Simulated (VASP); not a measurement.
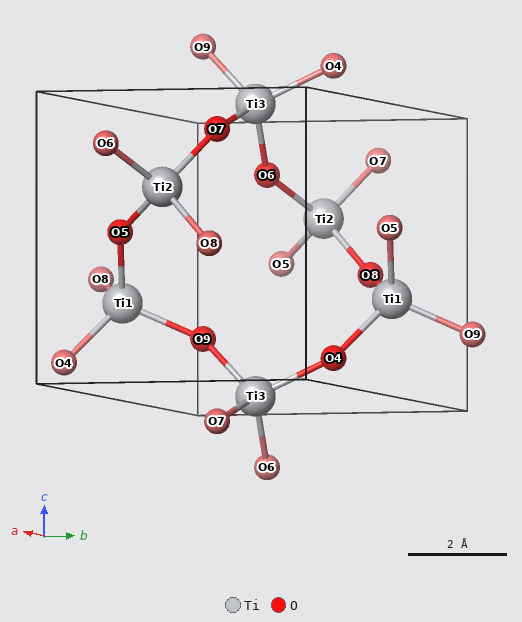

The input geometry (ball-and-stick view of the cell of the calculation, seen at an oblique angle; neighbours outside the cell are drawn fainter; atoms are numbered from 1 in the order of the input). Near neighbours in the crystal (not all of them lie inside the picture): Ti has 4 O at 1.81 to 1.82 Å; O has 2 Ti at 1.81 to 1.82 Å.

**TiO2: dielectric calculation (part 1 of 2)**

TiO2 (P3₁21, 9 atoms in the cell), computed with Kohn-Sham DFT of a periodic cell, PBE, VASP PAW PBE potentials, recommended, no spin polarisation (VASP 6.6.1).

The structure derives from a Materials Project entry. It belongs to a series of runs on one base structure; here: grid = ENCUT=280 k=4x4x3 EDIFF=1e-08 PREC=Accurate LREAL=False SIGMA=0.01.

### INCAR
```
SYSTEM = TiO2
ALGO = Normal
EDIFF = 1E-8
ENCUT = 280
GGA = PE
ISIF = 2
ISMEAR = 0
LASPH = .True.
LCHARG = .False.
LEPSILON = .True.
LREAL = .False.
LWAVE = .False.
NELM = 100
PREC = Accurate
SIGMA = 0.01
```

### KPOINTS
```
k-points
0
Gamma
  4 4 3
  0 0 0
```

### POSCAR
```
TiO2
1.0
    5.5822227355      0.0000000000      0.0000000000
   -2.7911113678      4.8343466985      0.0000000000
    0.0000000000      0.0000000000      6.0824678800
Ti O
3 6
Direct
    0.4669367500      0.0000000000      0.3333333333
    0.0000000000      0.4669367500      0.6666666667
    0.5330632500      0.5330632500      0.0000000000
    0.5810657200      0.8514331800      0.1206639333
    0.7296325400      0.1485668200      0.5460027333
    0.2703674600      0.4189342800      0.7873306000
    0.8514331800      0.5810657200      0.8793360667
    0.1485668200      0.7296325400      0.4539972667
    0.4189342800      0.2703674600      0.2126694000
```

Run on 1 thread of Intel Xeon (Granite Rapids), 64 GiB of memory available, shared host.

Launched with:
```bash
cat potpaw_PBE.64/Ti_sv/POTCAR potpaw_PBE.64/O/POTCAR > POTCAR
mpirun -np 1 vasp_std > vasp.out
```

### OSZICAR
```
N       E                     dE             d eps       ncg     rms          rms(c)
DAV:   1     0.786639126772E+03    0.78664E+03   -0.28061E+04   830   0.120E+03
DAV:   2     0.883957047307E+01   -0.77780E+03   -0.75987E+03  1035   0.434E+02
DAV:   3    -0.916242170956E+02   -0.10046E+03   -0.10022E+03   970   0.166E+02
DAV:   4    -0.101124662830E+03   -0.95004E+01   -0.94924E+01  1308   0.445E+01
DAV:   5    -0.101548868506E+03   -0.42421E+00   -0.42415E+00  1092   0.728E+00    0.406E+01
DAV:   6    -0.816523358525E+02    0.19897E+02   -0.15299E+02  1215   0.927E+01    0.166E+01
DAV:   7    -0.813424402958E+02    0.30990E+00   -0.25857E+01  1158   0.292E+01    0.108E+01
DAV:   8    -0.813764501159E+02   -0.34010E-01   -0.42522E+00  1091   0.154E+01    0.372E+00
DAV:   9    -0.812215426282E+02    0.15491E+00   -0.14624E+00  1081   0.871E+00    0.950E-01
DAV:  10    -0.812301270257E+02   -0.85844E-02   -0.76763E-02   996   0.164E+00    0.148E-01
[... 217 further cycles ...]
RMM:  25    -0.134748312562E+01    0.96495E-06    0.82821E-06  2004   0.329E-03    0.220E-04
RMM:  26    -0.134748506086E+01   -0.19352E-05    0.20642E-06  2060   0.322E-03    0.132E-04
RMM:  27    -0.134748435477E+01    0.70610E-06    0.57543E-06  2073   0.320E-03    0.105E-04
RMM:  28    -0.134748442902E+01   -0.74258E-07    0.40616E-05  1994   0.319E-03    0.672E-05
RMM:  29    -0.134748713807E+01   -0.27090E-05   -0.34024E-06  1973   0.322E-03    0.461E-05
RMM:  30    -0.134748767827E+01   -0.54021E-06    0.17252E-05  1964   0.319E-03    0.281E-05
RMM:  31    -0.134748734551E+01    0.33276E-06   -0.12708E-05  1933   0.319E-03    0.156E-05
RMM:  32    -0.134748701762E+01    0.32789E-06    0.23011E-05  1867   0.319E-03    0.162E-05
RMM:  33    -0.134748725027E+01   -0.23265E-06   -0.13594E-05  1843   0.319E-03    0.131E-05
RMM:  34    -0.134748694691E+01    0.30336E-06    0.23086E-05  1851   0.319E-03    0.857E-06
```

### Parts of OUTCAR
```
SYSTEM = TiO2
   EDIFF = 1E-8
   ENCUT = 280
   GGA = PE
   ISIF = 2
   ISMEAR = 0
   LASPH = .True.
   LEPSILON = .True.
   LREAL = .False.
   NELM = 100
   PREC = Accurate

 Found      9 irreducible k-points:

 Following reciprocal coordinates:
            Coordinates               Weight
  0.000000  0.000000  0.000000      1.000000
  0.250000  0.000000  0.000000      6.000000
  0.500000  0.000000  0.000000      3.000000
  0.250000  0.250000  0.000000      6.000000
  0.000000  0.000000  0.333333      2.000000
  0.250000  0.000000  0.333333      6.000000
   k-points           NKPTS =      9   k-points in BZ     NKDIM =      9   number of bands    NBANDS=     43
   number of dos      NEDOS =    301   number of ions     NIONS =      9
   total plane-waves  NPLWV =  32400
   dimension x,y,z NGX =    30 NGY =   30 NGZ =   36
   dimension x,y,z NGXF=    60 NGYF=   60 NGZF=   72
   ions per type =               3   6
   NGX,Y,Z   is equivalent  to a cutoff of   8.93,  8.93,  9.84 a.u.
   NGXF,Y,Z  is equivalent  to a cutoff of  17.87, 17.87, 19.68 a.u.
 SYSTEM =  TiO2
   PREC   = accura    normal or accurate (medium, high low for compatibility)
   ISTART =      0    job   : 0-new  1-cont  2-samecut
   ICHARG =      2    charge: 1-file 2-atom 10-const
   ISPIN  =      1    spin polarized calculation?
   LNONCOLLINEAR =      F non collinear calculations
   LSORBIT =      F    spin-orbit coupling
   LASPH  =      T    aspherical Exc in radial PAW
   ENCUT  =  280.0 eV  20.58 Ry    4.54 a.u.   7.62  7.62  8.30*2*pi/ulx,y,z
   NELM   =    100;   NELMIN=  2; NELMDL= -5     # of ELM steps
   EDIFF  = 0.1E-07   stopping-criterion for ELM
   LREAL  =      F    real-space projection
   EDIFFG = 0.1E-06   stopping-criterion for IOM
   NSW    =      0    number of steps for IOM
   IBRION =     -1    ionic relax: 0-MD 1-quasi-New 2-CG
   NFREE  =      0    steps in history (QN), initial steepest desc. (CG)
   ISIF   =      2    stress and relaxation
   ISYM   =      2    0-nonsym 1-usesym 2-fastsym
   POTIM  = 0.5000    time-step for ionic-motion
   TEBEG  =    0.0;   TEEND  =   0.0 temperature during run
   PSTRESS=    0.0 pullay stress
   NELECT =      72.0000    total number of electrons
   NUPDOWN=      -1.0000    fix difference up-down
   EMIN   =  10.00;   EMAX   =-10.00  energy-range for DOS
   EFERMI =   0.00;   METHOD = LEGACY
   ISMEAR =     0;   SIGMA  =   0.01  broadening in eV -4-tet -1-fermi 0-gaus
   EFERMI_NEDOS =   21; number of points for ismear=-14 and -15
   IALGO  =     38    algorithm
   IMIX   =      4    mixing-type and parameters
     AMIX     =   0.40;   BMIX     =  1.00
     AMIX_MAG =   1.60;   BMIX_MAG =  1.00
  volume/ion in A,a.u.               =      18.24       123.08
  Fermi-wavevector in a.u.,A,eV,Ry     =   1.243877  2.350587 21.051339  1.547230
  Thomas-Fermi vector in A             =   2.378168
   LORBIT       =      0    0 simple, 1 ext, 2 COOP (PROOUT), +10 PAW based schemes
   GGA     = PE    functional components
   LHFCALC =     F    Hartree Fock is set to
   AEXX    =    0.0000 exact exchange contribution
   IVDW    =     0    specifies the selected vdW correction
   LEPSILON=     T    determine dielectric tensor
   LRPA    =     F    only Hartree local field effects (RPA)
 non-spin polarized calculation
 Gauss-broadening in eV      SIGMA  =   0.01
  energy-cutoff  :      280.00
  volume of cell :      164.14
 maximum number of plane-waves:      1770
   NGX = 15   NGY = 15   NGZ = 17

--------------------------------------- Ionic step        1  -------------------------------------------

 number of electron      71.9999935 magnetization

 E-fermi :  -1.0077     XC(G=0):  -8.0464     alpha+bet : -7.8714

 val. band max:       -1.0843470997   @ k =   0.2500   0.0000   0.3333
 cond. band min:       2.5834391152   @ k =   0.0000   0.0000   0.0000
 fundamental gap:      3.6677862149
 Fermi energy:        -1.0077377413

 k-point     1 :       0.0000    0.0000    0.0000
  band No.  band energies     occupation
      1     -56.2890      2.00000
      2     -56.2768      2.00000
      3     -56.2768      2.00000
      4     -32.7744      2.00000
      5     -32.7461      2.00000
      6     -32.7461      2.00000
      7     -32.7205      2.00000
      8     -32.7205      2.00000
      9     -32.6199      2.00000
     10     -32.6109      2.00000
     11     -32.6023      2.00000
     12     -32.6023      2.00000
     13     -17.3048      2.00000
     14     -16.7942      2.00000
     15     -16.7942      2.00000
     16     -16.6629      2.00000
     17     -16.6629      2.00000
     18     -16.6313      2.00000
     19      -3.9288      2.00000
     20      -3.9288      2.00000
     21      -3.8443      2.00000
     22      -3.7624      2.00000
     23      -3.7624      2.00000
     24      -3.5777      2.00000
     25      -3.4778      2.00000
     26      -3.3661      2.00000
     27      -3.3661      2.00000
     28      -2.3601      2.00000
     29      -2.3601      2.00000
     30      -2.1742      2.00000
     31      -1.9656      2.00000
     32      -1.8787      2.00000
     33      -1.8787      2.00000
     34      -1.3763      2.00000
     35      -1.3384      2.00000
     36      -1.3384      2.00000
     37       2.5834      0.00000
     38       3.1570      0.00000
     39       3.1570      0.00000
     40       3.5739      0.00000
     41       3.5739      0.00000
     42       3.7207      0.00000
     43       4.2563      0.00000

 k-point     2 :       0.2500    0.0000    0.0000
  band No.  band energies     occupation
      1     -56.2875      2.00000
      2     -56.2784      2.00000
      3     -56.2769      2.00000
      4     -32.7716      2.00000
      5     -32.7541      2.00000
      6     -32.7517      2.00000
      7     -32.7180      2.00000
      8     -32.7055      2.00000
      9     -32.6212      2.00000
     10     -32.6135      2.00000
     11     -32.6128      2.00000
     12     -32.5959      2.00000
     13     -17.2342      2.00000
     14     -16.8560      2.00000
     15     -16.8006      2.00000
     16     -16.6673      2.00000
     17     -16.6614      2.00000
     18     -16.6414      2.00000
     19      -3.9473      2.00000
     20      -3.9134      2.00000
     21      -3.8428      2.00000
     22      -3.7648      2.00000
     23      -3.7387      2.00000
     24      -3.6464      2.00000
     25      -3.4218      2.00000
     26      -3.3220      2.00000
     27      -3.2765      2.00000
     28      -2.6586      2.00000
     29      -2.3945      2.00000
     30      -2.2831      2.00000
     31      -2.0608      2.00000
     32      -1.8854      2.00000
     33      -1.7122      2.00000
     34      -1.6158      2.00000
     35      -1.4118      2.00000
     36      -1.2298      2.00000
     37       2.7555      0.00000
     38       2.9994      0.00000
     39       3.1318      0.00000
     40       3.4992      0.00000
     41       3.7599      0.00000
     42       4.1110      0.00000
     43       4.4787      0.00000

 k-point     3 :       0.5000    0.0000    0.0000
  band No.  band energies     occupation
      1     -56.2850      2.00000
      2     -56.2810      2.00000
      3     -56.2769      2.00000
      4     -32.7685      2.00000
      5     -32.7609      2.00000
      6     -32.7561      2.00000
      7     -32.7165      2.00000
      8     -32.6864      2.00000
      9     -32.6362      2.00000
     10     -32.6173      2.00000
     11     -32.6132      2.00000
     12     -32.5907      2.00000
     13     -17.1174      2.00000
     14     -16.9725      2.00000
     15     -16.8115      2.00000
     16     -16.6656      2.00000
     17     -16.6594      2.00000
     18     -16.6499      2.00000
     19      -3.9521      2.00000
     20      -3.8784      2.00000
     21      -3.8657      2.00000
     22      -3.8521      2.00000
     23      -3.7662      2.00000
     24      -3.6865      2.00000
     25      -3.2565      2.00000
     26      -3.1363      2.00000
     27      -3.0848      2.00000
     28      -2.9612      2.00000
     29      -2.5733      2.00000
     30      -2.4119      2.00000
     31      -2.0951      2.00000
     32      -1.9041      2.00000
     33      -1.8907      2.00000
     34      -1.8731      2.00000
     35      -1.2709      2.00000
     36      -1.0926      2.00000
     37       2.8107      0.00000
     38       2.8148      0.00000
     39       3.1236      0.00000
     40       3.7425      0.00000
     41       4.2106      0.00000
     42       4.3482      0.00000
     43       4.5376      0.00000
```

The VASP run behind this (9 atoms in its input) needed 6.7 min (wall time) on one MPI rank of Intel Xeon 6975P-C (Granite Rapids). The machine was shared with other jobs, which can slow a run.
